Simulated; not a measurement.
## Run report: CH₆ClSSi (charge −1), geometry relaxation (part 1 of 2)

The run: geometry relaxation of CH₆ClSSi, charge −1. Method and program: RKS PBE0-D4/def2-TZVPD.

The geometry is a transition state displaced along its imaginary mode. The reaction was set up to form C2–S4 and to break Cl1–C2 (atoms counted from 1 in the order of the input); sticks are drawn by distance alone. Figures and captions count atoms from 1; the log counts them from 0 in places.

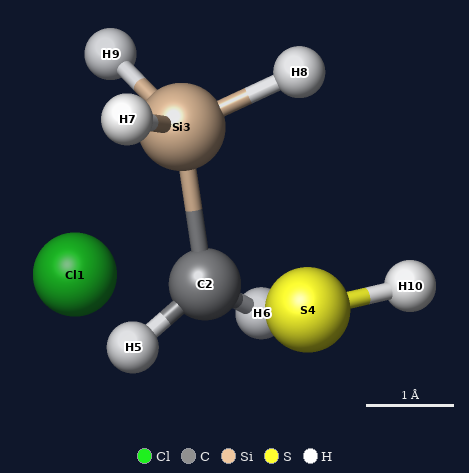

Fig. 1: The starting structure (ball-and-stick view, seen at a tilt; atoms are numbered from 1 in the order of the input). Bond lengths as drawn: C–H 1.11 to 1.12 Å, C–Si 1.87 Å, H–S 1.34 Å and H–Si 1.48 to 1.50 Å.

Input:
```yaml
crystal:
  periodic: [false, false, false]
  atoms:
    - {symbol: Cl, position_ang: [-1.145342, -1.868060, -1.933765]}
    - {symbol: C, position_ang: [-0.760532, -0.156217, 0.068703]}
    - {symbol: Si, position_ang: [0.959403, 0.246200, -0.531334]}
    - {symbol: S, position_ang: [-0.660260, 1.155510, 1.689936]}
    - {symbol: H, position_ang: [-1.650064, 0.223141, -0.491093]}
    - {symbol: H, position_ang: [-0.989768, -1.137788, 0.538904]}
    - {symbol: H, position_ang: [0.987877, 1.722229, -0.783446]}
    - {symbol: H, position_ang: [1.890390, -0.077264, 0.597119]}
    - {symbol: H, position_ang: [1.525311, -0.396367, -1.733817]}
    - {symbol: H, position_ang: [-0.157015, 0.288515, 2.578793]}
basis:
  gaussian: {orbitals: def2-TZVPD}
total_charge: -1
hamiltonian: {xc: pbe0, dispersion: d4}
relax: {f_tol: 0.005, max_steps: 200}
```

Hardware: 8 threads of Arm Neoverse V2, 23 GiB of memory available, shared host.

Launch command:
```bash
dft run in.yaml --threads 8 --pin off --events-out ev --progress --plain --max-ram 19148MiB
```

The program's output:
```
Functional definition: PBE0
  name "PBE0"
  cite "Adamo & Barone, J. Chem. Phys. 110, 6158 (1999) doi:10.1063/1.478522"
  cite "Perdew, Burke & Ernzerhof, Phys. Rev. Lett. 77, 3865 (1996) doi:10.1103/PhysRevLett.77.3865"
  parent pbe
  parameter a = 0.25
  parameter kappa = 0.804
  parameter beta = 0.06672455060314922
  exchange = (1 - a)*pbe_x(kappa = kappa, mu = beta*pi^2/3) + a*exact_x
  correlation = pbe_c(beta = beta)
1399 factors; their error is unknown
mean field evaluation 1: about -32359.0658 eV, gradient 2.5e1 eV
mean field evaluation 2: about -32357.9450 eV, gradient 3.2e1 eV
mean field evaluation 4: about -32360.6910 eV, gradient 1.3e0 eV
mean field evaluation 8: about -32360.6947 eV, gradient 2.3e-2 eV
mean field evaluation 16: about -32360.7468 eV, gradient 9.6e-5 eV
mean field -32360.74675107 eV, -1189.2355081998 hartree, gradient 1.3e-5 eV, S^2 0.000000; 0 other end points of the search recorded, 0 dependent functions left out
the calculation of the forces begins
reference -32360.74680400 eV, -1189.2355101450 hartree; 30, 30 occupied and 196, 196 virtual orbitals, 1399 factors
relax step   1: F+E_penalty+E_count = -32360.97996683 eV  Δ(F+E_penalty+E_count) = +0.000e0 eV  max|allowed force component| = 1.369e0 eV/Å  Δτ_max = 0.0000 Å  (29 SCF iters, accepted)
these checks for a lower state are left out or cut short: starts, cluster_reference, orbital_swaps, neighbouring_geometries, increment
1399 factors; their error is unknown
mean field -32361.05407081 eV, -1189.2468019921 hartree, gradient 1.4e-5 eV, S^2 0.000000; 0 other end points of the search recorded, 0 dependent functions left out
[... from here on the field's lines of each further geometry are left out, up to the last ...]
relax step   2: F+E_penalty+E_count = -32361.27948267 eV  Δ(F+E_penalty+E_count) = -2.995e-1 eV  max|allowed force component| = 1.472e0 eV/Å  Δτ_max = 0.1785 Å  (36 SCF iters, accepted)
relax step   3: F+E_penalty+E_count = -32361.32275304 eV  Δ(F+E_penalty+E_count) = -4.327e-2 eV  max|allowed force component| = 2.872e0 eV/Å  Δτ_max = 0.1948 Å  (35 SCF iters, accepted)
relax step   4: F+E_penalty+E_count = -32361.53403527 eV  Δ(F+E_penalty+E_count) = -2.113e-1 eV  max|allowed force component| = 3.195e-1 eV/Å  Δτ_max = 0.1211 Å  (29 SCF iters, accepted)
relax step   5: F+E_penalty+E_count = -32361.55171501 eV  Δ(F+E_penalty+E_count) = -1.768e-2 eV  max|allowed force component| = 2.766e-1 eV/Å  Δτ_max = 0.0757 Å  (31 SCF iters, accepted)
relax step   6: F+E_penalty+E_count = -32361.56033836 eV  Δ(F+E_penalty+E_count) = -8.623e-3 eV  max|allowed force component| = 2.429e-1 eV/Å  Δτ_max = 0.1908 Å  (35 SCF iters, accepted)
relax step   7: F+E_penalty+E_count = -32361.49392031 eV  Δ(F+E_penalty+E_count) = +6.642e-2 eV  max|allowed force component| = 7.166e-1 eV/Å  Δτ_max = 0.1998 Å  (29 SCF iters, rejected (line search))
relax step   8: F+E_penalty+E_count = -32361.56840658 eV  Δ(F+E_penalty+E_count) = -8.068e-3 eV  max|allowed force component| = 9.872e-2 eV/Å  Δτ_max = 0.0999 Å  (30 SCF iters, accepted)
relax step   9: F+E_penalty+E_count = -32361.57340184 eV  Δ(F+E_penalty+E_count) = -4.995e-3 eV  max|allowed force component| = 6.222e-2 eV/Å  Δτ_max = 0.0983 Å  (30 SCF iters, accepted)
relax step  10: F+E_penalty+E_count = -32361.57880493 eV  Δ(F+E_penalty+E_count) = -5.403e-3 eV  max|allowed force component| = 1.074e-1 eV/Å  Δτ_max = 0.1463 Å  (29 SCF iters, accepted)
relax step  11: F+E_penalty+E_count = -32361.58799203 eV  Δ(F+E_penalty+E_count) = -9.187e-3 eV  max|allowed force component| = 1.442e-1 eV/Å  Δτ_max = 0.1951 Å  (31 SCF iters, accepted)
relax step  12: F+E_penalty+E_count = -32361.59917708 eV  Δ(F+E_penalty+E_count) = -1.119e-2 eV  max|allowed force component| = 2.734e-1 eV/Å  Δτ_max = 0.1951 Å  (29 SCF iters, accepted)
relax step  13: F+E_penalty+E_count = -32361.61879513 eV  Δ(F+E_penalty+E_count) = -1.962e-2 eV  max|allowed force component| = 2.542e-1 eV/Å  Δτ_max = 0.1947 Å  (30 SCF iters, accepted)
relax step  14: F+E_penalty+E_count = -32361.64092086 eV  Δ(F+E_penalty+E_count) = -2.213e-2 eV  max|allowed force component| = 2.550e-1 eV/Å  Δτ_max = 0.1952 Å  (30 SCF iters, accepted)
relax step  15: F+E_penalty+E_count = -32361.67142224 eV  Δ(F+E_penalty+E_count) = -3.050e-2 eV  max|allowed force component| = 1.731e-1 eV/Å  Δτ_max = 0.1973 Å  (30 SCF iters, accepted)
relax step  16: F+E_penalty+E_count = -32361.70335437 eV  Δ(F+E_penalty+E_count) = -3.193e-2 eV  max|allowed force component| = 1.878e-1 eV/Å  Δτ_max = 0.1984 Å  (29 SCF iters, accepted)
relax step  17: F+E_penalty+E_count = -32361.72941591 eV  Δ(F+E_penalty+E_count) = -2.606e-2 eV  max|allowed force component| = 1.826e-1 eV/Å  Δτ_max = 0.1957 Å  (30 SCF iters, accepted)
relax step  18: F+E_penalty+E_count = -32361.74626081 eV  Δ(F+E_penalty+E_count) = -1.684e-2 eV  max|allowed force component| = 1.905e-1 eV/Å  Δτ_max = 0.1939 Å  (30 SCF iters, accepted)
relax step  19: F+E_penalty+E_count = -32361.75777403 eV  Δ(F+E_penalty+E_count) = -1.151e-2 eV  max|allowed force component| = 1.845e-1 eV/Å  Δτ_max = 0.0849 Å  (30 SCF iters, accepted)
relax step  20: F+E_penalty+E_count = -32361.76295192 eV  Δ(F+E_penalty+E_count) = -5.178e-3 eV  max|allowed force component| = 3.401e-1 eV/Å  Δτ_max = 0.1259 Å  (30 SCF iters, accepted)
relax step  21: F+E_penalty+E_count = -32361.76777834 eV  Δ(F+E_penalty+E_count) = -4.826e-3 eV  max|allowed force component| = 2.419e-1 eV/Å  Δτ_max = 0.0365 Å  (30 SCF iters, accepted)
relax step  22: F+E_penalty+E_count = -32361.76703168 eV  Δ(F+E_penalty+E_count) = +7.467e-4 eV  max|allowed force component| = 3.708e-1 eV/Å  Δτ_max = 0.1999 Å  (35 SCF iters, rejected (line search))
relax step  23: F+E_penalty+E_count = -32361.77387733 eV  Δ(F+E_penalty+E_count) = -6.099e-3 eV  max|allowed force component| = 3.112e-1 eV/Å  Δτ_max = 0.0975 Å  (29 SCF iters, accepted)
relax step  24: F+E_penalty+E_count = -32361.78139795 eV  Δ(F+E_penalty+E_count) = -7.521e-3 eV  max|allowed force component| = 1.700e-1 eV/Å  Δτ_max = 0.0978 Å  (29 SCF iters, accepted)
relax step  25: F+E_penalty+E_count = -32361.78450098 eV  Δ(F+E_penalty+E_count) = -3.103e-3 eV  max|allowed force component| = 2.710e-1 eV/Å  Δτ_max = 0.0861 Å  (29 SCF iters, accepted)
relax step  26: F+E_penalty+E_count = -32361.78921875 eV  Δ(F+E_penalty+E_count) = -4.718e-3 eV  max|allowed force component| = 1.787e-1 eV/Å  Δτ_max = 0.0432 Å  (30 SCF iters, accepted)
relax step  27: F+E_penalty+E_count = -32361.79365299 eV  Δ(F+E_penalty+E_count) = -4.434e-3 eV  max|allowed force component| = 1.330e-1 eV/Å  Δτ_max = 0.1057 Å  (29 SCF iters, accepted)
relax step  28: F+E_penalty+E_count = -32361.79297350 eV  Δ(F+E_penalty+E_count) = +6.795e-4 eV  max|allowed force component| = 1.553e-1 eV/Å  Δτ_max = 0.0808 Å  (29 SCF iters, rejected (line search))
relax step  29: F+E_penalty+E_count = -32361.79649647 eV  Δ(F+E_penalty+E_count) = -2.843e-3 eV  max|allowed force component| = 2.722e-2 eV/Å  Δτ_max = 0.0404 Å  (30 SCF iters, accepted)
relax step  30: F+E_penalty+E_count = -32361.79684904 eV  Δ(F+E_penalty+E_count) = -3.526e-4 eV  max|allowed force component| = 2.732e-2 eV/Å  Δτ_max = 0.0304 Å  (30 SCF iters, accepted)
relax step  31: F+E_penalty+E_count = -32361.79709999 eV  Δ(F+E_penalty+E_count) = -2.510e-4 eV  max|allowed force component| = 1.522e-2 eV/Å  Δτ_max = 0.0235 Å  (30 SCF iters, accepted)
relax step  32: F+E_penalty+E_count = -32361.79713456 eV  Δ(F+E_penalty+E_count) = -3.457e-5 eV  max|allowed force component| = 8.688e-3 eV/Å  Δτ_max = 0.0082 Å  (32 SCF iters, accepted)
relax step  33: F+E_penalty+E_count = -32361.79714199 eV  Δ(F+E_penalty+E_count) = -7.438e-6 eV  max|allowed force component| = 5.359e-3 eV/Å  Δτ_max = 0.0043 Å  (32 SCF iters, accepted)
the calculation of the forces begins
reference -32361.55579603 eV, -1189.2652400536 hartree; 30, 30 occupied and 196, 196 virtual orbitals, 1399 factors
relax step  34: F+E_penalty+E_count = -32361.79714651 eV  Δ(F+E_penalty+E_count) = -4.515e-6 eV  max|allowed force component| = 2.708e-3 eV/Å  Δτ_max = 0.0015 Å  (20 SCF iters, accepted)
1399 factors; their error is unknown
mean field evaluation 256: about -32361.5009 eV, gradient 1.1e0 eV
```

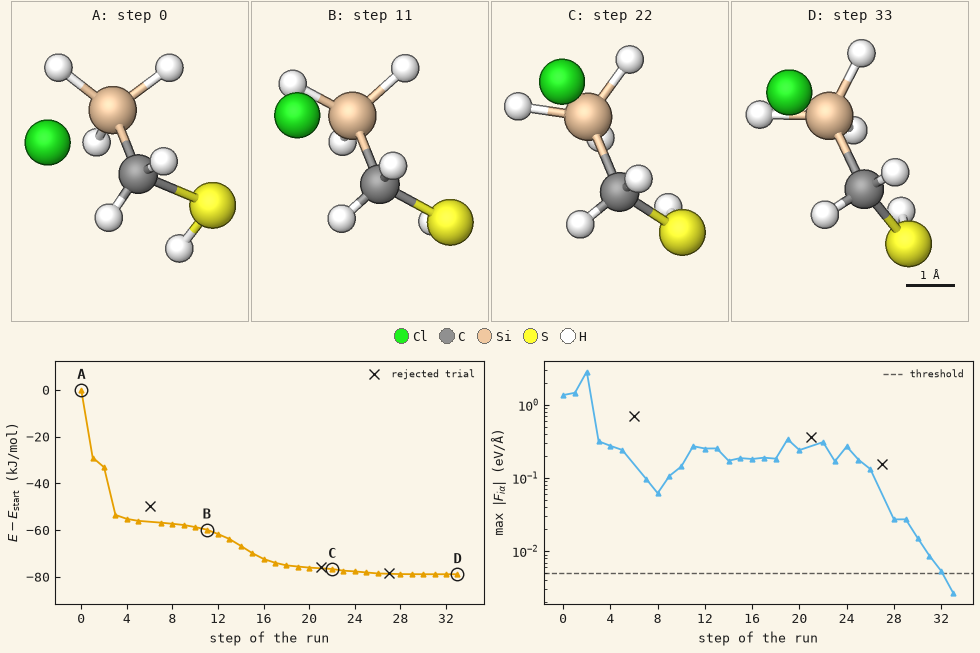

Fig. 2: Frames of the relaxation (ball-and-stick view, seen at a tilt) above the curves, on which the letters mark them (the first geometry is step 0 here and step 1 in the log).

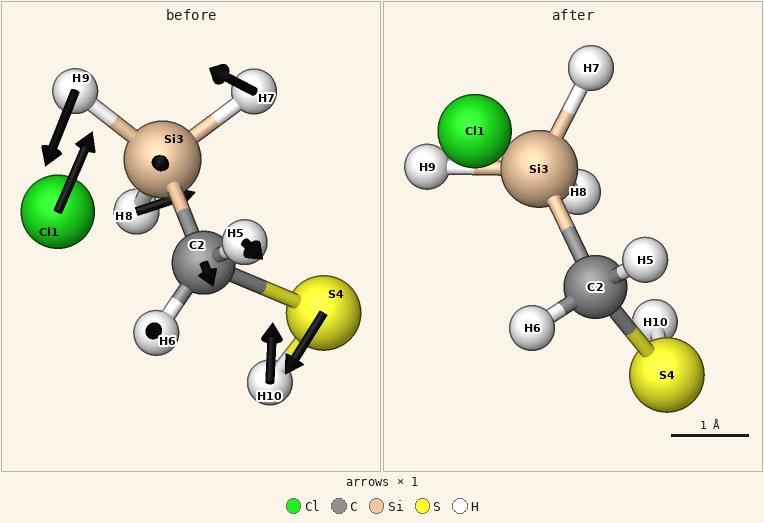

Fig. 3: Before (left) and after (right) the relaxation, at one scale (ball-and-stick view, seen at a tilt). The black arrows give the displacements, at true length. After 33 geometry steps the energy has fallen by 78.8 kJ/mol. The largest force component goes from 1.4 to 0.0027 eV/Å. The line search rejected the trial steps at points 6, 21, 27 (counted from 0) and went back. The atom that moves furthest after the best rigid fit is Cl1 (1.18 Å). Largest moves by element: Cl 1.18 Å, H 1.12 Å, S 0.96 Å, C 0.35 Å, Si 0.28 Å. Among the contacts that change: C2–S4 2.088 → 1.815 Å, Si3–H8 1.498 → 1.548 Å, C2–Si3 1.866 → 1.907 Å, C2–H5 1.117 → 1.090 Å. Among the angles that change: Si3–C2–S4 94.0° → 116.2°, Si3–C2–H6 121.1° → 107.4°, Si3–C2–H5 120.0° → 107.4°. (Atoms are counted from 1 in the order of the input.)

```
mean field -32361.55574183 eV, -1189.2652380618 hartree, gradient 8.0e-5 eV, S^2 0.000000; 1 other end points of the search recorded, 0 dependent functions left out
the calculation of the forces begins
reference -32361.55579603 eV, -1189.2652400536 hartree; 30, 30 occupied and 196, 196 virtual orbitals, 1399 factors
Total energy: -32361.79720071 eV, -1189.2741115120 hartree
Atom 0 at    -0.700575    -1.010488    -2.465103 Å, force    -0.000295    -0.000574    -0.000728 eV/Å
Atom 1 at    -0.851435    -0.217450     0.423092 Å, force     0.000305    -0.001341    -0.002511 eV/Å
Atom 2 at     0.723865     0.113657    -0.600193 Å, force     0.000750     0.001302     0.000814 eV/Å
Atom 3 at    -0.806966     0.314492     2.158325 Å, force     0.002253     0.001149     0.002087 eV/Å
Atom 4 at    -1.679581     0.277999    -0.083454 Å, force    -0.000028     0.000713    -0.000228 eV/Å
Atom 5 at    -1.048804    -1.288511     0.380309 Å, force     0.000143     0.000201     0.000928 eV/Å
Atom 6 at     0.721230     1.242939    -1.567573 Å, force     0.000195    -0.000641     0.000538 eV/Å
Atom 7 at     1.563228     0.781192     0.515756 Å, force     0.000048    -0.000796    -0.001313 eV/Å
Atom 8 at     1.633297    -1.024689    -0.897300 Å, force    -0.000663     0.000976     0.000314 eV/Å
Atom 9 at     0.445741     0.810758     2.136142 Å, force    -0.002708    -0.000990     0.000100 eV/Å
Dipole moment:     0.008251     0.250912     0.837976 e Å
```

Trajectory as extended XYZ (Å, eV, eV/Å), 21 of the 34 frames kept, from step=1 to step=34:
```
10
Properties=species:S:1:pos:R:3:forces:R:3 step=1 energy=-32360.97997
Cl   -1.1453   -1.8681   -1.9338   -0.0668  -0.3850  -0.4609
C    -0.7605   -0.1562    0.0687   -0.7998   0.6851   1.3689
Si    0.9594    0.2462   -0.5313   -0.1581  -0.0733   0.0187
S    -0.6603    1.1555    1.6899   -0.4272  -0.5736  -0.7091
H    -1.6501    0.2231   -0.4911    1.0035  -0.3216   0.5529
H    -0.9898   -1.1378    0.5389    0.3156   0.9081  -0.4788
H     0.9879    1.7222   -0.7834    0.0750  -0.0792   0.0170
H     1.8904   -0.0773    0.5971    0.0178   0.0618  -0.0811
H     1.5253   -0.3964   -1.7338    0.0061  -0.1285  -0.1730
H    -0.1570    0.2885    2.5788    0.0341  -0.0937  -0.0546
10
Properties=species:S:1:pos:R:3:forces:R:3 step=3 energy=-32361.32275
Cl   -1.1632   -2.0265   -2.0934   -0.0288  -0.0644  -0.0663
C    -0.7364    0.0113    0.2644    0.1675  -1.3268  -1.4705
Si    0.9544    0.2576   -0.5100    0.1743  -0.1799  -0.4273
S    -0.8813    1.0166    1.6382    0.1585   1.2645   2.8719
H    -1.5442    0.2886   -0.4051    0.0119  -0.1536  -0.3456
H    -0.9312   -1.0115    0.5719   -0.0033  -0.2092  -0.4750
H     1.0682    1.7200   -0.7951    0.0117   0.0495   0.0348
H     1.9500   -0.0400    0.5677    0.0023   0.0235   0.0734
H     1.4113   -0.4659   -1.7307   -0.1448   0.0343   0.1552
H    -0.1276    0.2498    2.4920   -0.3491   0.5619  -0.3506
10
Properties=species:S:1:pos:R:3:forces:R:3 step=4 energy=-32361.53404
Cl   -1.1816   -2.0527   -2.1486   -0.0111  -0.0096  -0.0130
C    -0.7313   -0.0071    0.2484    0.0567  -0.0459   0.2341
Si    0.9595    0.2556   -0.5164    0.1043   0.0309  -0.0041
S    -0.9159    1.0343    1.7434    0.1558  -0.1935   0.1972
H    -1.5189    0.2797   -0.4436   -0.0737   0.0462  -0.0506
H    -0.9255   -1.0472    0.4969   -0.0119  -0.0568  -0.1028
H     1.0792    1.7217   -0.7868    0.0276   0.0053  -0.0308
H     1.9480   -0.0347    0.5718    0.0517  -0.0096  -0.0084
H     1.3775   -0.4865   -1.7329   -0.0987   0.0191   0.0979
H    -0.0910    0.3368    2.5679   -0.2007   0.2138  -0.3195
```

The PBE0-D4/def2-TZVPD run behind this (10 atoms in its input) took 82 s (wall time) on 8 threads of Arm Neoverse V2. The machine was shared with other jobs. The program was a development build.
